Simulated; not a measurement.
## A failed many-body run on GeSe (Pnma)

Aim: the G0W0 gap of GeSe (Pnma). The first input has a fault.

Calculated with an electronic-structure code; G0W0 on PBE, plane waves, PAW.

The database entry behind the starting cell differs from later determinations by our own check (about 0.3 % short), so it need not match the best structure at ambient conditions.

## Step 1: Starting point

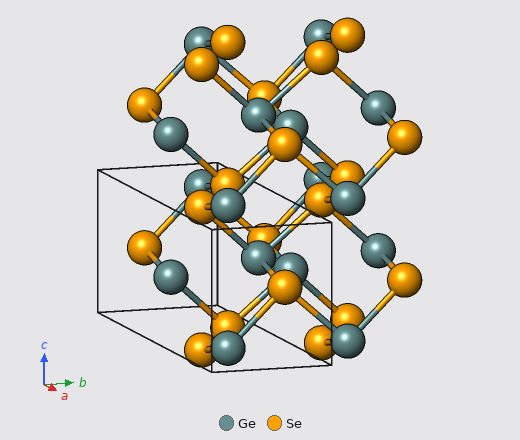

The cell as given, slightly off an axis (germanium teal, selenium orange). 1×2×2 cells are drawn. Some periodic images of atoms are drawn too.

The cell and positions come from the Crystallography Open Database and are kept as given unless a step says otherwise. The default PAW set here is soft_2. Its files were made with PBE.

## Step 2: First try

Contents of input.yaml:

```yaml
crystal:
  lattice:
    - [10.79, 0.0, 0.0]
    - [0.0, 3.82, 0.0]
    - [0.0, 0.0, 4.38]
  atoms:
    - { symbol: Ge, position: [0.121, 0.75, 0.894] }
    - { symbol: Ge, position: [0.621, 0.75, 0.606] }
    - { symbol: Ge, position: [0.379, 0.25, 0.394] }
    - { symbol: Ge, position: [0.879, 0.25, 0.106] }
    - { symbol: Se, position: [0.852, 0.75, 0.497] }
    - { symbol: Se, position: [0.352, 0.75, 0.003] }
    - { symbol: Se, position: [0.648, 0.25, 0.997] }
    - { symbol: Se, position: [0.148, 0.25, 0.503] }
kpoints:
  mp_grid: { grid: [2, 4, 4] }
hamiltonian:
  xc: pbe
scf:
  occupations: { method: fixed }
gw:
  n_empty_bands: 293
  ecut_chi: 10
  qp_bands: [v2, c2]
  qp_kpoints: band_edges
  screening: { model: contour_deformation }
```

The run is started by

```sh
$ dft run input.yaml --threads 3 --pin off --max-ram 92160MiB --backend cuda --events-out ev --progress --plain --runs-dir out --devices 1 --max-vram 13GiB
```

Numbers of over 12 decimals in the logs are rounded to 6 here.

Output:

```text
GPUs: using 1 of 1 available (devices: 1).
Engine: dft, x86_64-unknown-linux-gnu
Pseudopotentials: kind: paw
Pseudopotential: Ge, paw, valence charge 14, recommended cutoff 420 eV (normal), Ge.paw
Pseudopotential: Se, paw, valence charge 16, recommended cutoff 420 eV (normal), Se.paw
Functional definition: PBE
  parameter kappa = 0.804
  parameter beta = 0.066725
  exchange = pbe_x(kappa = kappa, mu = beta*pi^2/3)
  correlation = pbe_c(beta = beta)
device memory: the entry about to start is reckoned to put 3.3 GiB on a device that reports 50.1 GiB free (of which the cap on the GPU budget leaves the run 13.0 GiB)
GPU FFT provider: cuFFT
GPU libraries: cuBLAS 13.8.2, cuFFT 12.4.0, cuSOLVER 12.3.4
Crystal: 8 atoms, lattice volume = 180.534 Å³
Basis set: ecut = 420 eV, 3547 PW (Γ)
Bands: 72, of which v1, the nominal top of the filled ones, is band 60 counted from 1 (59 counted from 0)
Symmetry: 8 space group operations
Space group: Pnma (ITA 62), of the structure as read, at distance tolerance 5.7e-5 Å
k-points: 18 of 32
Non-local potential: Ge, projectors of the file, l = 0: 2, l = 1: 2, l = 2: 3, l = 3: 1
Non-local potential: Se, projectors of the file, l = 0: 2, l = 1: 2, l = 2: 3, l = 3: 1
PAW form: soft (Blöchl's): semilocal exchange-correlation on the pseudo side does not see the compensation charge
PAW one-centre angular grid: Ge, 590 points (default); XC on 64 Gauss nodes
PAW one-centre angular grid: Se, 590 points (default); XC on 64 Gauss nodes
Initial density: superposition of atomic densities (neutral atoms: chi_scale 0, normalization atom), corrected by the library's trained network
Initial wavefunctions: pseudopotential atomic-orbital guess
GPU buffer pool allocated for 60750 grid points (all kernels)
GPU transforms: local potential and band sums: pruned to the plane-wave sphere, on 75×25×30
Functional: x = pbe(κ = 0.804, μ = 0.219515), c = pbe(β = 0.066725)
SCF iter   1: F=—  HF=-39057.960856 eV  |F-HF|=—  |Δ(HF+E_count)|=         —  Δρ=1.20e-3  dr2=2.92e-3  ethr=1.77e-3  ⟨swp⟩=4.7  Hψ=3907  notcnv=0  defer=169
preconditioner: auto → Resta (q_TF=auto, 2.549 Å⁻¹)  ε∞=2.7  [insulator: Δε(μ)=0.725 eV  Ē_g=18.729 eV  n_scr=56 (ndim 8)  ℏωp=24.7 eV  f_vac=0.000  ε∞_Penn≈2.7]
SCF iter   2: F=—  HF=-39057.959407 eV  |F-HF|=—  |Δ(HF+E_count)|=   1.45e-3  Δρ=6.62e-4  dr2=6.73e-4  ethr=2.43e-6  ⟨swp⟩=2.0  Hψ=2616  notcnv=0  defer=174
SCF iter   3: F=—  HF=-39057.959946 eV  |F-HF|=—  |Δ(HF+E_count)|=   5.40e-4  Δρ=1.82e-4  dr2=5.09e-5  ethr=5.60e-7  ⟨swp⟩=2.1  Hψ=2318  notcnv=0  defer=174
SCF iter   4: F=—  HF=-39057.959953 eV  |F-HF|=—  |Δ(HF+E_count)|=   7.09e-6  Δρ=7.34e-5  dr2=9.99e-6  ethr=4.24e-8  ⟨swp⟩=2.0  Hψ=2274  notcnv=0  defer=102
SCF iter   5: F=—  HF=-39057.959961 eV  |F-HF|=—  |Δ(HF+E_count)|=   7.28e-6  Δρ=2.01e-5  dr2=6.67e-7  ethr=8.32e-9  ⟨swp⟩=2.0  Hψ=1546  notcnv=0  defer=102
SCF iter   6: F=-39057.959961 eV  HF=-39057.959961 eV  |F-HF|=2.80e-8  |Δ(HF+E_count)|=   6.91e-7  Δρ=8.03e-6  dr2=8.71e-8  ethr=8.33e-11  ⟨swp⟩=8.4  Hψ=4827  notcnv=0
SCF 1 converged in 6 iterations: F = -39057.959961 eV  dr2 = 8.71e-8
[...]
device memory: the entry about to start is reckoned to put 4.1 GiB (of the 4.2 GiB reckoned in all, the device holds 0.1 GiB already) on a device that reports 49.9 GiB free (of which the cap on the GPU budget leaves the run 12.9 GiB)
NSCF: frozen V_eff on 18 k-points
[...]
device memory: the entry about to start is reckoned to put 4.8 GiB on a device that reports 50.2 GiB free (of which the cap on the GPU budget leaves the run 13.0 GiB)
NSCF: frozen V_eff on 18 k-points
G₀W₀ screening: q 1/18
[... further progress lines ...]
SCF converged after 6 iterations
Free energy (F): -39057.959961 eV
Harris-Foulkes:  -39057.959961 eV  (|F-HF|=2.80e-8)
Internal energy: -39057.959961 eV  (E = F + TS)
E sigma→0 (E₀):  -39057.959961 eV
Fermi energy:    8.793721 eV
--- Per-component energies (eV) ---
  E_band       = -2051.183854
  E_kinetic    = 913.896568
  E_local      = -18633.190185  (includes V_loc(G=0)·N_el)
  E_nonlocal   = -725.059171
  E_hartree    = 8692.323330
  E_xc         = -719.331544
  E_vxc        = -650.568595  (∫ρ·V_xc dr)
  E_paw        = -15705.687457  (= ΣΔE_a)
  E_vpaw       = -340.895308  (= ΣTr[D̂ρ^β])
  E_aug_tail   = -0.001201  (compensation charges beyond the density's cutoff)
  E_ewald      = -12880.910302
  E_smearing   = -0.000000  (= −TS)
  E_closure    = 0.000000  (closes the sum)
  Σ components = -39057.959961   (vs F -39057.959961, Δ=0.00e0)
--- Band table (eV; the first three rows and the last of 18) ---
  k-point 0: bands = [... 56 lower, 7.5557, 7.7794, 8.0614, 8.7937, 9.5286, 11.5444, 11.6368, 11.6587, ... 8 higher]
  k-point 1: bands = [... 56 lower, 7.5078, 7.8733, 8.5459, 8.6624, 9.9320, 10.4118, 10.9888, 11.2972, ... 8 higher]
  k-point 2: bands = [... 56 lower, 7.8805, 7.8805, 8.4950, 8.4950, 10.2372, 10.2372, 10.9857, 10.9857, ... 8 higher]
  k-point 17: bands = [... 56 lower, 7.3853, 7.3853, 7.3853, 7.3853, 11.4481, 11.4481, 11.4481, 11.4481, ... 8 higher]
--- G₀W₀: contour deformation, 7 samples at zero and on the imaginary axis and 1 off it, 32 q-points, 293 empty bands' worth ---
  eigenvalues of the whole cell's RPA ε∞ on this k-mesh (on a slab, of 1 + 4πα/V) = 15.1335, 15.9759, 23.3968; static W/v taken at q = 0 is 0.057474
  bands read: the sum over 353 bands ends inside a degenerate multiplet in 14 slots, whose members it reads at an even weight; the widest, k=15: bands 353 to 356 (counted from 1) at 1/4 each
  gw.qp_kpoints: band_edges: 11 of 18 stored k-points solved, in 1 pass; an edge of the gap read off the rows below is read off those points alone
    valence top: of the k-points left out ik 10 came nearest to being solved in a further pass, in band 59 (counted from 1, as in the quasiparticle table): it holds the edge there only if its correction is more favourable than any solved in that band by at least 0.462 eV; those differ by 0.229 eV
    conduction bottom: of the k-points left out ik 5 came nearest to being solved in a further pass, in band 62 (counted from 1, as in the quasiparticle table): it holds the edge there only if its correction is more favourable than any solved in that band by at least 1.032 eV; those differ by 0.205 eV
    ik  band        ε_KS         Σx   Σc(E_QP)       V_xc       Z   E_QP_lin       E_QP  E_QP is
     0    59      8.0614   -16.3148     2.1819   -14.3697  0.7877     8.2973     8.2983  root
     0    60      8.7937   -16.4935     1.7945   -15.0888  0.7976     9.1817     9.1835  root
     0    61      9.5286    -8.6635    -2.7482   -12.1042  0.8048    10.2291    10.2212  root
     0    62     11.5444    -7.9055    -3.3542   -11.9070  0.7933    12.2007    12.1917  root
     1    59      8.5459   -16.6621     1.8564   -15.1857  0.7966     8.9241     8.9259  root
     1    60      8.6624   -16.4026     1.6965   -15.1380  0.7983     9.0921     9.0942  root
     1    61      9.9320    -8.7047    -2.8854   -12.3092  0.8027    10.6612    10.6511  root
     1    62     10.4118    -9.4416    -2.8820   -13.1510  0.8030    11.2503    11.2392  root
     2    59      8.4950   -15.7455     1.4073   -14.7829  0.7993     8.9375     8.9396  root
     2    60      8.4950   -15.7455     1.4073   -14.7829  0.7993     8.9375     8.9396  root
     2    61     10.2372    -9.9019    -2.6240   -13.3262  0.8037    11.0471    11.0375  root
     2    62     10.2372    -9.9019    -2.6240   -13.3262  0.8037    11.0471    11.0375  root
     3    59      8.1167   -15.9068     1.9612   -14.2558  0.7909     8.4255     8.4269  root
     3    60      8.3110   -16.2172     1.7978   -14.8399  0.7967     8.7294     8.7316  root
[...]
12    62     10.4242    -9.1919    -2.9251   -12.8593  0.8002    11.1771    11.1666  root
    15    59      7.2763   -15.5597     2.0712   -13.7629  0.7843     7.5494     7.5507  root
    15    60      7.2763   -15.5597     2.0712   -13.7629  0.7843     7.5494     7.5507  root
    15    61     10.3731    -9.3487    -2.8986   -12.9991  0.8017    11.1348    11.1249  root
    15    62     10.3731    -9.3487    -2.8986   -12.9991  0.8017    11.1348    11.1249  root
```

The job ended after 28 s (1 × NVIDIA H100 80GB HBM3 (shared by 6 runs) with 3 threads of AMD EPYC 7R13 (Zen 3), shared host; peak memory 1.6 GiB).

The column dr2 measures how far the density is from self-consistency, as an energy; F and HF (Harris–Foulkes) agree once it is small.

Q: What is the fault?

The run ended normally, though the input holds a fault or crude settings.

The fault: screening cutoff of 10 eV. Nearly all local fields and short-range correlation are left out.

It printed a gap of 1.04 eV, which is an artefact of the settings.

## Step 3: A better input

Now the one-shot GW correction: screening in the RPA, then the self-energy of the levels asked for.

input.yaml: that of step 2 with these lines changed.

```diff
@@ -21,4 +21,4 @@
 gw:
-  n_empty_bands: 293
-  ecut_chi: 10
+  n_empty_bands: 498
+  ecut_chi: 114
   qp_bands: [v2, c2]
```

Output:

```text
GPUs: using 1 of 1 available (devices: 1).
[...]
GPU FFT provider: cuFFT
GPU libraries: cuBLAS 13.8.2, cuFFT 12.4.0, cuSOLVER 12.3.4
Crystal: 8 atoms, lattice volume = 180.534 Å³
Basis set: ecut = 420 eV, 3547 PW (Γ)
Bands: 72, of which v1, the nominal top of the filled ones, is band 60 counted from 1 (59 counted from 0)
[... 1 set-up line as in the run before ...]
[...]
k-points: 18 of 32
[...]
GPU buffer pool allocated for 60750 grid points (all kernels)
[...]
SCF iter   1: F=—  HF=-39057.960856 eV  |F-HF|=—  |Δ(HF+E_count)|=         —  Δρ=1.20e-3  dr2=2.92e-3  ethr=1.77e-3  ⟨swp⟩=4.7  Hψ=3907  notcnv=0  defer=169
[...]
SCF iter   6: F=-39057.959961 eV  HF=-39057.959961 eV  |F-HF|=2.80e-8  |Δ(HF+E_count)|=   6.91e-7  Δρ=8.03e-6  dr2=8.71e-8  ethr=8.33e-11  ⟨swp⟩=8.4  Hψ=4827  notcnv=0
SCF 1 converged in 6 iterations: F = -39057.959961 eV  dr2 = 8.71e-8
[...]
0    59      8.0614   -16.3148     1.5029   -14.3697  0.7445     7.6150     7.6194  root
     0    60      8.7937   -16.4935     1.0301   -15.0888  0.7542     8.4170     8.4192  root
     0    61      9.5286    -8.6635    -3.4521   -12.1042  0.7721     9.5173     9.5173  root
     0    62     11.5444    -7.9055    -4.0351   -11.9070  0.7630    11.5108    11.5108  root
     1    59      8.5459   -16.6621     1.1032   -15.1857  0.7529     8.1703     8.1726  root
     1    60      8.6624   -16.4026     0.9159   -15.1380  0.7540     8.3118     8.3136  root
     1    61      9.9320    -8.7047    -3.5874   -12.3092  0.7703     9.9490     9.9490  root
     1    62     10.4118    -9.4416    -3.6533   -13.1510  0.7701    10.4679    10.4679  root
[...]
15    59      7.2763   -15.5597     1.3645   -13.7629  0.7418     6.8394     6.8440  root
    15    60      7.2763   -15.5597     1.3645   -13.7629  0.7418     6.8394     6.8440  root
    15    61     10.3731    -9.3487    -3.6209   -12.9991  0.7678    10.4026    10.4026  root
    15    62     10.3731    -9.3487    -3.6209   -12.9991  0.7678    10.4026    10.4026  root
[key lines of the parts left out:]
SCF converged after 6 iterations
Free energy (F): -39057.959961 eV
Fermi energy:    8.793721 eV
```

Run time: 36 s. Hardware: 1 × NVIDIA H100 80GB HBM3 (shared by 6 runs) with 3 threads; peak memory 2.5 GiB.

Numbers from this step:

```yaml
bands_summed: 558
rpa_eps_infinity_on_this_mesh_eigenvalues: 13.16, 14.10, 21.59
plane_waves_in_the_screening_matrix: 507
q_points_in_the_mesh: 32
g0w0_gap_on_the_mesh: 1.098 eV
k_of_the_valence_top: 0, 0, 0
k_of_the_conduction_bottom: 0, 0, 0
starting_gap_on_the_mesh: 0.7349 eV
z_at_the_valence_top: 0.7542
z_at_the_conduction_bottom: 0.7721
least_direct_g0w0_gap_on_the_computed_points: 1.098 eV
```

The gap on the mesh goes from 0.73 eV to 1.10 eV, a correction of +0.36 eV. Between the two edge states, bare exchange in place of the xc potential would open the gap by 4.85 eV, and correlation takes back 4.48 eV.

## Step 4: Summary of results

- first try: converged after 28 s
- better run: G0W0 gap on the mesh 1.10 eV (2×4×4 mesh, 498 empty bands, screening to 114 eV)

In words: The second run differs in: empty bands and screening cutoff (eV). Bands and cutoff are finite, so the gap is not at the basis limit. The miss can reach some tenths of an eV and take either sign; the mesh is an error of its own. The 2×4×4 mesh is coarse for this cell (its supercell is 15 Å along the shortest edge). The RPA ε∞ on it, from the PBE start, is 13.16, 14.10 and 21.59; such meshes misread the long-range screening, most where the gap is narrow. The many-body steps are scalar-relativistic: spin-orbit coupling is not in them.

[Paths, hosts, dates, memory and timing lines, banners, echoed tables and standing remarks are left out of the program output.]

[Logs are printed without paths, hosts, clocks, repeated set-up lines and the standing remarks that a program may print on its own settings, such as how far it seeks lower states.]

[Runs of the session that timed out or met a known fault of the program may be left out.]

[Cells called generated may have been cut or substituted from an entry of the Crystallography Open Database or the Materials Project.]

[Hosts, paths, dates, database ids (printed as entryN), source tags and the programs' standing remarks are cut or masked in the printed files.]
